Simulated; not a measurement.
**Charge state +1 of Na_Zn in ZnO (P6_3mc)**

One charge state (+1) of a substitutional impurity in ZnO (P6_3mc), run in a cell of 72 host atoms with 1 Zn taken out and 1 Na put in.

Calculated with an electronic-structure code; plane-wave PAW DFT, r2SCAN; relaxation and single points of a defect supercell at fixed charge in a uniform background.

### Step 1. The starting structure

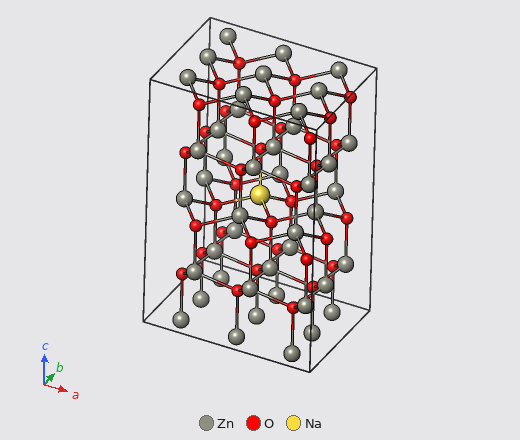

The starting structure, seen slightly off an axis (zinc grey, oxygen red, sodium yellow). Some periodic images of atoms are drawn too.

The cell holds 72 atoms: 35 Zn, 36 O and 1 Na. Cell: a = 9.705 Å, b = 9.705 Å, c = 10.424 Å, α = 90.0°, β = 90.0°, γ = 120.0°. It derives from ZnO (space group P6_3mc). Nearest the centre at fractional (0.444, 0.556, 0.500): Na38 at 0.00 Å, O11 at 1.97 Å, O43 at 1.97 Å, O35 at 1.97 Å, O40 at 1.98 Å, Zn9 at 3.21 Å, Zn41 at 3.21 Å, Zn13 at 3.21 Å. The cell carries charge +1.

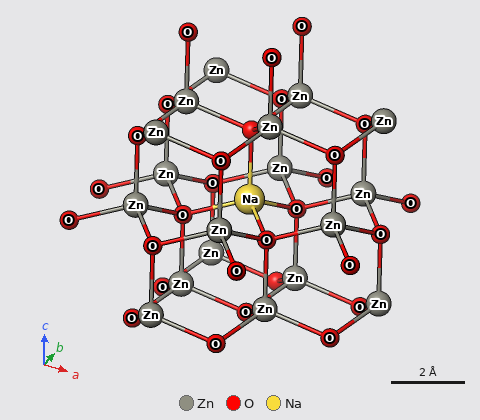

The atoms within 5 Å of the centre.

Known beforehand: the electronic dielectric constant, (5.30, 5.30, 5.34), and the static one, (10.07, 10.07, 10.93), from a response run on this crystal (DFPT, PBEsol) at that run's own cell.

The cell's shortest repeat is 9.7 Å.

The run is spin-polarised, with the moment locked to 2 μB.

### Step 2. Relaxation, r2SCAN

Each atom starts 0.05 Å or so off its site in a random direction: a symmetric start keeps its symmetry, and would miss off-centre moves and Jahn–Teller distortions. Forces are taken at one point at (¼, ¼, ¼). The cell holds 1 electron fewer than the neutral one, with a uniform background that keeps it neutral on the whole. The moment is locked at 2 μB to get this spin state; other moments, where tried, are runs of their own.

Input file qp1_M2.relax/input.yaml:

```yaml
crystal:
  lattice:
    - [9.70468648, 0.0, 0.0]
    - [-4.85234324, 8.40450503, 0.0]
    - [0.0, 0.0, 10.424417]
  atoms:
    - { symbol: Zn, position: [0.22222222, 0.11111111, 0.25020876] }
    - { symbol: Zn, position: [0.11111111, 0.22222222, 0.00020876] }
    - { symbol: O, position: [0.22222222, 0.11111111, 0.43994624] }
    - { symbol: O, position: [0.11111111, 0.22222222, 0.18994624] }
    - { symbol: Zn, position: [0.22222222, 0.11111111, 0.75020876] }
    - { symbol: Zn, position: [0.11111111, 0.22222222, 0.50020876] }
    - { symbol: O, position: [0.22222222, 0.11111111, 0.93994624] }
    - { symbol: O, position: [0.11111111, 0.22222222, 0.68994624] }
    - { symbol: Zn, position: [0.22222222, 0.44444444, 0.25020876] }
    - { symbol: Zn, position: [0.11111111, 0.55555556, 0.00020876] }
    - { symbol: O, position: [0.22222222, 0.44444444, 0.43994624] }
    - { symbol: O, position: [0.11111111, 0.55555556, 0.18994624] }
    - { symbol: Zn, position: [0.22222222, 0.44444444, 0.75020876] }
    - { symbol: Zn, position: [0.11111111, 0.55555556, 0.50020876] }
    - { symbol: O, position: [0.22222222, 0.44444444, 0.93994624] }
    - { symbol: O, position: [0.11111111, 0.55555556, 0.68994624] }
    - { symbol: Zn, position: [0.22222222, 0.77777778, 0.25020876] }
    - { symbol: Zn, position: [0.11111111, 0.88888889, 0.00020876] }
    - { symbol: O, position: [0.22222222, 0.77777778, 0.43994624] }
    - { symbol: O, position: [0.11111111, 0.88888889, 0.18994624] }
    - { symbol: Zn, position: [0.22222222, 0.77777778, 0.75020876] }
    - { symbol: Zn, position: [0.11111111, 0.88888889, 0.50020876] }
    - { symbol: O, position: [0.22222222, 0.77777778, 0.93994624] }
    - { symbol: O, position: [0.11111111, 0.88888889, 0.68994624] }
    - { symbol: Zn, position: [0.55555556, 0.11111111, 0.25020876] }
    - { symbol: Zn, position: [0.44444444, 0.22222222, 0.00020876] }
    - { symbol: O, position: [0.55555556, 0.11111111, 0.43994624] }
    - { symbol: O, position: [0.44444444, 0.22222222, 0.18994624] }
    - { symbol: Zn, position: [0.55555556, 0.11111111, 0.75020876] }
    - { symbol: Zn, position: [0.44444444, 0.22222222, 0.50020876] }
    - { symbol: O, position: [0.55555556, 0.11111111, 0.93994624] }
    - { symbol: O, position: [0.44444444, 0.22222222, 0.68994624] }
    - { symbol: Zn, position: [0.55555556, 0.44444444, 0.25020876] }
    - { symbol: Zn, position: [0.44444444, 0.55555556, 0.00020876] }
    - { symbol: O, position: [0.55555556, 0.44444444, 0.43994624] }
    - { symbol: O, position: [0.44444444, 0.55555556, 0.18994624] }
    - { symbol: Zn, position: [0.55555556, 0.44444444, 0.75020876] }
    - { symbol: Na, position: [0.44444444, 0.55555556, 0.50020876] }
    - { symbol: O, position: [0.55555556, 0.44444444, 0.93994624] }
    - { symbol: O, position: [0.44444444, 0.55555556, 0.68994624] }
    - { symbol: Zn, position: [0.55555556, 0.77777778, 0.25020876] }
    - { symbol: Zn, position: [0.44444444, 0.88888889, 0.00020876] }
    - { symbol: O, position: [0.55555556, 0.77777778, 0.43994624] }
    - { symbol: O, position: [0.44444444, 0.88888889, 0.18994624] }
    - { symbol: Zn, position: [0.55555556, 0.77777778, 0.75020876] }
    - { symbol: Zn, position: [0.44444444, 0.88888889, 0.50020876] }
    - { symbol: O, position: [0.55555556, 0.77777778, 0.93994624] }
    - { symbol: O, position: [0.44444444, 0.88888889, 0.68994624] }
    - { symbol: Zn, position: [0.88888889, 0.11111111, 0.25020876] }
    - { symbol: Zn, position: [0.77777778, 0.22222222, 0.00020876] }
    - { symbol: O, position: [0.88888889, 0.11111111, 0.43994624] }
    - { symbol: O, position: [0.77777778, 0.22222222, 0.18994624] }
    - { symbol: Zn, position: [0.88888889, 0.11111111, 0.75020876] }
    - { symbol: Zn, position: [0.77777778, 0.22222222, 0.50020876] }
    - { symbol: O, position: [0.88888889, 0.11111111, 0.93994624] }
    - { symbol: O, position: [0.77777778, 0.22222222, 0.68994624] }
    - { symbol: Zn, position: [0.88888889, 0.44444444, 0.25020876] }
    - { symbol: Zn, position: [0.77777778, 0.55555556, 0.00020876] }
    - { symbol: O, position: [0.88888889, 0.44444444, 0.43994624] }
    - { symbol: O, position: [0.77777778, 0.55555556, 0.18994624] }
    - { symbol: Zn, position: [0.88888889, 0.44444444, 0.75020876] }
    - { symbol: Zn, position: [0.77777778, 0.55555556, 0.50020876] }
    - { symbol: O, position: [0.88888889, 0.44444444, 0.93994624] }
    - { symbol: O, position: [0.77777778, 0.55555556, 0.68994624] }
    - { symbol: Zn, position: [0.88888889, 0.77777778, 0.25020876] }
    - { symbol: Zn, position: [0.77777778, 0.88888889, 0.00020876] }
    - { symbol: O, position: [0.88888889, 0.77777778, 0.43994624] }
    - { symbol: O, position: [0.77777778, 0.88888889, 0.18994624] }
    - { symbol: Zn, position: [0.88888889, 0.77777778, 0.75020876] }
    - { symbol: Zn, position: [0.77777778, 0.88888889, 0.50020876] }
    - { symbol: O, position: [0.88888889, 0.77777778, 0.93994624] }
    - { symbol: O, position: [0.77777778, 0.88888889, 0.68994624] }
  host:
    repeats: [3, 3, 2]
    atoms:
      - { symbol: Zn, position: [0.66666667, 0.33333333, 0.50041752] }
      - { symbol: Zn, position: [0.33333333, 0.66666667, 0.00041752] }
      - { symbol: O, position: [0.66666667, 0.33333333, 0.87989248] }
      - { symbol: O, position: [0.33333333, 0.66666667, 0.37989248] }
total_charge: 1
basis:
  ecutwfc: 500
  xc_grid: 2
hamiltonian:
  xc: r2scan
  pseudopotentials: { kind: paw, paw: { folder: soft_1 } }
kpoints:
  mp_grid: { grid: [1, 1, 1], shift: [0.25, 0.25, 0.25] }
magnetization:
  spin_polarized: true
  initial_magnetization: 2
  spin_locking: { lock_magnetization: hard }
scf:
  occupations: { method: fixed }
  max_iter: 100
output:
  forces: true
  charged_corrections:
    epsilon: [5.3, 5.3, 5.34]
    static_epsilon: [10.07, 10.07, 10.93]
    defect_position: [0.444444, 0.555556, 0.500209]
relax:
  f_tol: 0.02
  max_steps: 80
  random_displacement: { amplitude: 0.05, seed: 7922 }
checkpoint:
  write: "../qp1_M2.relax.run"
  compress: false
  write_wavefunctions: true
  write_every: 100000
```

On the command line:

```console
dft run input.yaml --threads 8 --pin off --max-ram 15073MiB --backend cpu --events-out ev --progress --plain --runs-dir out
```

Numbers of over 12 decimals in the logs are rounded to 6 here.

Log:

```text
[... repeated set-up lines and file paths are left out, and long positions are rounded to six places ...]
Warning: This run holds its total moment fixed (magnetization.spin_locking.lock_magnetization: hard) and mixes its density by anderson or broyden (scf.mixing.algorithm, typed or taken by auto). [...]
Engine: dft, aarch64-unknown-linux-gnu
Pseudopotentials: kind: paw
Pseudopotential: Zn, paw, valence charge 12, recommended cutoff 500 eV (meta_gga), soft_1/Zn.paw
Pseudopotential: O, paw, valence charge 6, recommended cutoff 500 eV (meta_gga), soft_1/O.paw
Pseudopotential: Na, paw, valence charge 9, recommended cutoff 500 eV (meta_gga), soft_1/Na.paw
Functional definition: r2SCAN
  parameter k0 = 0.174
  parameter k1 = 0.065
  parameter a1 = 4.9479
  exchange = r2scan_x(k0 = k0, k1 = k1, a1 = a1)
  correlation = r2scan_c
Crystal: 72 atoms, lattice volume = 850.248 Å³
Basis set: ecut = 500 eV, 21561 PW (Γ), exchange–correlation on 144×144×160 points (8 copies of the dense FFT grid, shifted against one another)
Bands: 395, of which v1, the nominal top of the filled ones, is band 322 counted from 1 (321 counted from 0)
Symmetry: 1 space group operations
k-points: 1
Non-local potential: Zn, projectors of the file, l = 0: 2, l = 1: 2, l = 2: 3, l = 3: 1
Non-local potential: O, projectors of the file, l = 0: 2, l = 1: 2, l = 2: 1
Non-local potential: Na, projectors of the file, l = 0: 3, l = 1: 2, l = 2: 1
PAW form: soft (Blöchl's): semilocal exchange-correlation on the pseudo side does not see the compensation charge
PAW frozen core: Zn, regenerated for the run's functional (the file was generated under x = pbe(κ = 0.804, μ = 0.219515), c = pbe(β = 0.066725))
PAW frozen core: O, regenerated for the run's functional (the file was generated under x = pbe(κ = 0.804, μ = 0.219515), c = pbe(β = 0.066725))
PAW frozen core: Na, regenerated for the run's functional (the file was generated under x = pbe(κ = 0.804, μ = 0.219515), c = pbe(β = 0.066725))
PAW one-centre angular grid: Zn, 590 points (default); XC on 160 Gauss nodes
PAW one-centre angular grid: O, 302 points (default); XC on 160 Gauss nodes
PAW one-centre angular grid: Na, 302 points (default); XC on 317 of its mesh's 2451 points in the sphere
Initial density: superposition of atomic densities (chi_scale 0.1, normalization cell, long waves kept (reshape's long-wave potential 0.04 eV rms))
Starting moments: Σ|m| = 2 μB on 72 of 72 sites
Initial wavefunctions: pseudopotential atomic-orbital guess
Functional: x = r2scan, c = r2scan; τ floored in thin density (d = 2e-4 eV/Å³)
SCF iter   1: F=—  HF=-138405.415459 eV  |F-HF|=—  |Δ(HF+E_count)|=         —  Δρ=6.68e-2 (↑6.36e-2 ↓6.68e-2)  dr2=7.98e1  dr2_τ=3.94e-1  dr2_m=7.06e-2  M=2.000 μB ∫|m|=2.079 μB  β_m=1.20  ethr=3.10e-3  ⟨swp⟩=5.0  Hψ=2872  notcnv=0  defer=138
preconditioner: auto → Resta (q_TF=auto, 2.605 Å⁻¹)  ε∞=5.6  [insulator: Δε(μ)=0.132 eV  Ē_g=15.022 eV  n_scr=242 (ndim 8)  ℏωp=32.3 eV  f_vac=0.000  ε∞_Penn≈5.6]
spin=Collinear: Resta preconditioning applied to the charge; magnetization (m = ρ↑ − ρ↓) channel mixes plain (no charge-response kernel on spin).
SCF iter   2: F=—  HF=-138387.293948 eV  |F-HF|=—  |Δ(HF+E_count)|=    1.81e1  Δρ=3.49e-2 (↑3.49e-2 ↓3.35e-2)  dr2=2.54e1  dr2_τ=1.01e-1  dr2_m=2.10e-2  M=2.000 μB ∫|m|=2.323 μB  β_m=1.20  ethr=3.10e-3  ⟨swp⟩=2.0  Hψ=1510  notcnv=0  defer=140  κ⁻¹=1.0e0(r=1)
SCF iter   3: F=—  HF=-138383.843298 eV  |F-HF|=—  |Δ(HF+E_count)|=    3.45e0  Δρ=1.05e-2 (↑9.46e-3 ↓1.05e-2)  dr2=3.48e0  dr2_τ=1.95e-2  dr2_m=2.11e-2  M=2.000 μB ∫|m|=2.436 μB  β_m=1.20  ethr=3.10e-3  ⟨swp⟩=2.0  Hψ=1510  notcnv=0  defer=140  κ⁻¹=2.1e-2(r=2)
SCF iter   4: F=—  HF=-138383.269380 eV  |F-HF|=—  |Δ(HF+E_count)|=   5.74e-1  Δρ=6.28e-3 (↑5.24e-3 ↓6.28e-3)  dr2=9.35e-1  dr2_τ=1.56e-2  dr2_m=4.67e-2  M=2.000 μB ∫|m|=2.398 μB  β_m=1.20  ethr=5.40e-4  ⟨swp⟩=2.0  Hψ=1305  notcnv=0  defer=141  κ⁻¹=1.7e-2(r=3)
SCF iter   5: F=—  HF=-138383.525152 eV  |F-HF|=—  |Δ(HF+E_count)|=   2.56e-1  Δρ=4.43e-3 (↑4.03e-3 ↓4.43e-3)  dr2=3.96e-1  dr2_τ=3.73e-3  dr2_m=2.39e-3  M=2.000 μB ∫|m|=2.414 μB  β_m=1.20  ethr=1.45e-4  ⟨swp⟩=2.0  Hψ=1303  notcnv=0  defer=142  κ⁻¹=3.4e-3(r=4)
SCF iter   6: F=—  HF=-138383.742628 eV  |F-HF|=—  |Δ(HF+E_count)|=   2.17e-1  Δρ=3.29e-3 (↑2.39e-3 ↓3.29e-3)  dr2=1.62e-1  dr2_τ=2.32e-3  dr2_m=7.91e-3  M=2.000 μB ∫|m|=2.436 μB  β_m=1.20  ethr=6.16e-5  ⟨swp⟩=2.0  Hψ=1126  notcnv=0  defer=142  κ⁻¹=1.4e-3(r=5)
SCF iter   7: F=—  HF=-138383.772132 eV  |F-HF|=—  |Δ(HF+E_count)|=   2.95e-2  Δρ=1.95e-3 (↑1.95e-3 ↓1.90e-3)  dr2=6.55e-2  dr2_τ=5.10e-4  dr2_m=2.35e-4  M=2.000 μB ∫|m|=2.434 μB  β_m=1.20  ethr=2.51e-5  ⟨swp⟩=2.0  Hψ=1231  notcnv=0  defer=142  κ⁻¹=6.6e-4(r=6)
SCF iter   8: F=—  HF=-138383.744099 eV  |F-HF|=—  |Δ(HF+E_count)|=   2.80e-2  Δρ=5.83e-4 (↑5.03e-4 ↓5.83e-4)  dr2=6.16e-3  dr2_τ=9.53e-5  dr2_m=2.21e-4  M=2.000 μB ∫|m|=2.431 μB  β_m=1.20  ethr=1.02e-5  ⟨swp⟩=2.5  Hψ=1307  notcnv=0  defer=142  κ⁻¹=7.7e-5(r=7)
SCF iter   9: F=—  HF=-138383.745234 eV  |F-HF|=—  |Δ(HF+E_count)|=   1.13e-3  Δρ=4.13e-4 (↑3.87e-4 ↓4.13e-4)  dr2=2.01e-3  dr2_τ=2.86e-5  dr2_m=2.94e-5  M=2.000 μB ∫|m|=2.430 μB  β_m=1.20  ethr=9.57e-7  ⟨swp⟩=2.0  Hψ=1461  notcnv=0  defer=142  κ⁻¹=2.4e-5(r=8)
[...]
relax step   6: F+E_penalty+E_count = -138385.80807533 eV  Δ(F+E_penalty+E_count) = -3.416e-4 eV  max|allowed force component| = 1.134e-2 eV/Å  Δτ_max = 0.0042 Å  (9 SCF iters, accepted)
NSCF: frozen V_eff on 1 k-points
the band table was solved once a step of the walk had ended and its energy, with any forces and stress, was formed, with the checks that follow a solve (3075 applications of the Hamiltonian). They found nothing against the state; [...]
iter 1 solved again at ethr=4.64e-12 eV; its pass at ethr=3.10e-3 eV (dr2=2.99e-8 eV) is discarded
SCF iter   1: F=—  HF=-138385.808075 eV  |F-HF|=—  |Δ(HF+E_count)|=         —  Δρ=1.29e-6 (↑1.05e-6 ↓1.29e-6)  dr2=3.01e-8  dr2_τ=2.33e-10  dr2_m=5.28e-10  M=2.000 μB ∫|m|=2.422 μB  β_m=1.20  ethr=4.64e-12  ⟨swp⟩=2.0  Hψ=2811  notcnv=0
SCF iter   2: F=-138385.808075 eV  HF=-138385.808075 eV  |F-HF|=1.16e-8  |Δ(HF+E_count)|=   1.49e-8  Δρ=8.88e-7 (↑8.88e-7 ↓8.64e-7)  dr2=1.80e-8  dr2_τ=1.07e-10  dr2_m=1.72e-11  M=2.000 μB ∫|m|=2.422 μB  ethr=4.64e-12  ⟨swp⟩=2.0  Hψ=1442  notcnv=0
SCF 7 converged in 2 iterations: F = -138385.808075 eV  dr2 = 1.80e-8
NSCF: frozen V_eff on 1 k-points
the band table was solved once a step of the walk had ended and its energy, with any forces and stress, was formed, with the checks that follow a solve (2230 applications of the Hamiltonian). They found nothing against the state; [...]
SCF converged after 2 iterations
Stability not checked: this state was not tested for a lower state beside it, because the mixer in use, unlike msr1, does not test its closes by its own steps (another_mixer; see scf.mixing.algorithm and scf.lower_state_search)
Magnetization: 2.0000 μB (323.0000 up, 321.0000 down)
Absolute magnetization: 2.4321 μB (∫|ρ↑−ρ↓|, with the PAW one-centre terms)
Spin contamination: 0.0028 ħ² per cell (⟨S²⟩ above its minimum at these occupations)
Per-site moments (μB) at R_I (Å): [(0.010592, 0.810180), (0.010418, 0.809574), (0.040603, 0.811239), [... 69 left out ...]
Free energy (F): -138385.808075 eV
Harris-Foulkes:  -138385.808075 eV  (|F-HF|=1.16e-8)
Internal energy: -138385.808075 eV  (E = F + TS)
E sigma→0 (E₀):  -138385.808075 eV
Fermi energy:    6.519545 (↑ 6.519545, ↓ 6.489521) eV
--- Per-component energies (eV) ---
  E_band       = 558.226662
  E_kinetic    = 11290.829696
  E_local      = -79697.496004  (includes V_loc(G=0)·N_el)
  E_nonlocal   = 31236.760124
  E_hartree    = 29992.201502
  E_xc         = -5003.368587
  E_vxc        = -5478.498785  (∫ρ·V_xc dr)
  E_paw        = -73364.332549  (= ΣΔE_a)
  E_vpaw       = -17103.000092  (= ΣTr[D̂ρ^β])
  E_aug_tail   = 0.011628  (compensation charges beyond the density's cutoff)
  E_vtau       = 325.216289  (kinetic-family band-sum trace: ∫τ·v_τ [+ j·A + Jᵃ·Aᵃ] dr)
  E_ewald      = -52832.846147
  E_core_change = -7.567738  (= ΣΔE_core)
  E_smearing   = -0.000000  (= −TS)
  E_closure    = -0.000000  (closes the sum)
  E_deformation_potential = 14.121892  (in the stress; not in F)
  Σ components = -138385.808075   (vs F -138385.808075, Δ=0.00e0)
--- Forces (eV/Å), atoms counted from 1 ---
  atom   1  Zn     0.00107848    -0.00583376    -0.00080774
  atom   2  Zn     0.00060169    -0.00103933    -0.00494982
  [... 6 atoms left out ...]
  atom   9  Zn    -0.01132689    -0.00176506     0.00473490
  [... 1 atom left out ...]
  atom  11  O      0.00578325    -0.00172437    -0.00956674
  [... 1 atom left out ...]
  atom  13  Zn    -0.00753814    -0.00709069    -0.00391414
  [... 19 atoms left out ...]
  atom  33  Zn     0.01057384    -0.00384938     0.00346594
  [... 1 atom left out ...]
  atom  35  O     -0.00368002     0.00027777    -0.00708646
  [... 2 atoms left out ...]
  atom  38  Na    -0.00073172     0.00076526     0.00434455
  [... 1 atom left out ...]
  atom  40  O      0.00207111     0.00541324    -0.00603391
  atom  41  Zn    -0.00111665     0.01038655     0.00536621
  [... 1 atom left out ...]
  atom  43  O      0.00031206    -0.00339972    -0.00504982
  [... 1 atom left out ...]
  atom  45  Zn    -0.00089725     0.00316699    -0.00284078
  [... 27 atoms left out ...]
  max |Σ_I F_I| component: 1.39e-2 eV/Å
--- Charged-cell corrections in eV (Makov–Payne, q = +1.000 e, ε = [10.070, 10.070, 10.930]) ---
  F (periodic)     = -138385.808075  (uncorrected; the corrections below are reported, never added to it)
  E_corr1          = +0.209311  (monopole, q²α_M/2ε̄L, of the cell on which ε is isotropic)
  F Makov-Payne    = -138385.598764  (F + E_corr1; no measured alignment; for a localised charge, not one spread in a band: unchecked)
  no potential alignment in this run, which stands beside a crystal: run the host's input off dft write-host-input, and read the two finished runs by dft place-levels (neither reads a slab, a wire or a sheet, whose cell leaves a vacuum)
--- Band table (eV) ---
  k-point 0 ↑: bands = ["-44.1792", "-14.6994", "-14.6960", "-14.6879", [... 387 left out ...] "17.6873", "17.6988", "17.7997", "17.8678"]
  k-point 0 ↓: bands = ["-44.1779", "-14.6938", "-14.6912", "-14.6839", [... 387 left out ...] "17.6904", "17.7032", "17.8085", "17.8768"]
--- Relaxed structure (6 steps of the walk, 6 accepted, 0 SCFs on fresh bases) ---
  F+E_penalty+E_count = -138385.80807533 eV   max|allowed force component| = 1.134e-2 eV/Å
  atoms:
    - { symbol: Zn, position: [0.222099, 0.110859, 0.250906] }
    - { symbol: Zn, position: [0.109987, 0.220549, 2.2072012675229672e-5] }
    [... 6 atoms left out ...]
    - { symbol: Zn, position: [0.220102, 0.442881, 0.249180] }
    [... 1 atom left out ...]
    - { symbol: O, position: [0.198350, 0.432394, 0.432798] }
    [... 1 atom left out ...]
    - { symbol: Zn, position: [0.222222, 0.443761, 0.752540] }
    [... 19 atoms left out ...]
    - { symbol: Zn, position: [0.556099, 0.442925, 0.249084] }
    [... 1 atom left out ...]
    - { symbol: O, position: [0.566805, 0.431957, 0.432897] }
    [... 2 atoms left out ...]
    - { symbol: Na, position: [0.443622, 0.554379, 0.500003] }
    [... 1 atom left out ...]
    - { symbol: O, position: [0.444390, 0.554601, 0.710798] }
    - { symbol: Zn, position: [0.555971, 0.778402, 0.248916] }
    [... 1 atom left out ...]
    - { symbol: O, position: [0.566088, 0.799503, 0.432620] }
    [... 1 atom left out ...]
    - { symbol: Zn, position: [0.555752, 0.777041, 0.753013] }
    [... 27 atoms left out ...]
```

Elapsed: 5.8 min, on 8 threads of Arm Neoverse V1, shared host; peak memory 5.1 GiB; 44 min of CPU time.

[end of part 1 of 2]

[Logs are printed without paths, hosts, clocks, repeated set-up lines and the standing remarks that a program may print on its own settings, such as how far it seeks lower states.]

[Hosts, paths, dates, database ids (printed as entryN), source tags and the programs' standing remarks are cut or masked in the printed files.]

[A defect's name tells the site on which it was built; relaxed atoms can leave that site.]

[For some hosts the program warned that the k-mesh of the response run may be too coarse for force constants and the static dielectric constant; such warnings are not shown here.]
